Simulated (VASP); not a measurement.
# Electronic density of states of SiO₂

SiO₂ in the tetragonal space group P4₂/mnm, a = 4.157 Å and c = 2.667 Å. Computed with LDA in VASP (7 × 7 × 11 k-points). The curves are smoothed (Gaussian, σ = 0.1 eV). Projections count the spheres around the atoms, so they don't add up to the total; percentages are shares of the projected part. Zero is the top of the valence band.

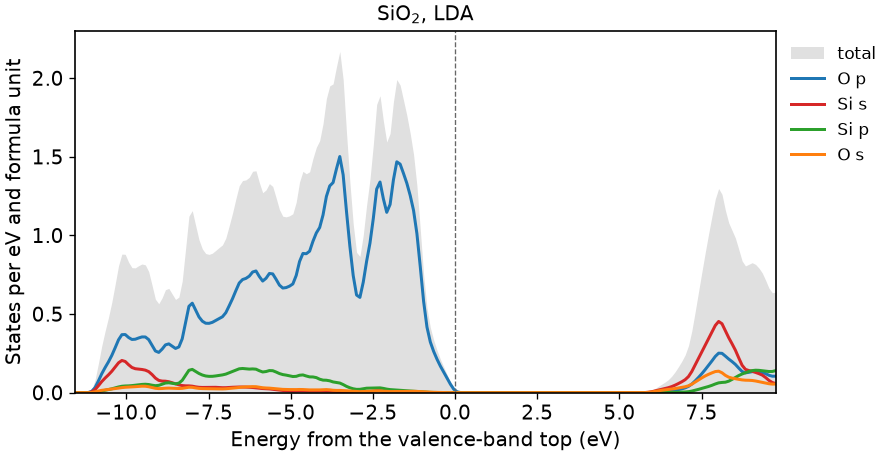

The uppermost 1 eV of the filled states is almost purely O p (98 %). A gap of 5.8 eV follows; the lowest empty states (up to 1.5 eV above the edge) are a mix of Si s (53 %), O s (27 %) and O p (18 %). The tallest filled peak in the plot stands near −3.5 eV and is almost purely O p (95 %).

LDA as a rule gives too small a gap.

Run time: 12 s on 4 MPI ranks of Intel Xeon Platinum 8259CL at 2.50GHz (Skylake/Cascade Lake), shared host (VASP, SCF and DOS, LDA, SiO2, 6 atoms, k-mesh 7×7×11, cutoff 520 eV).
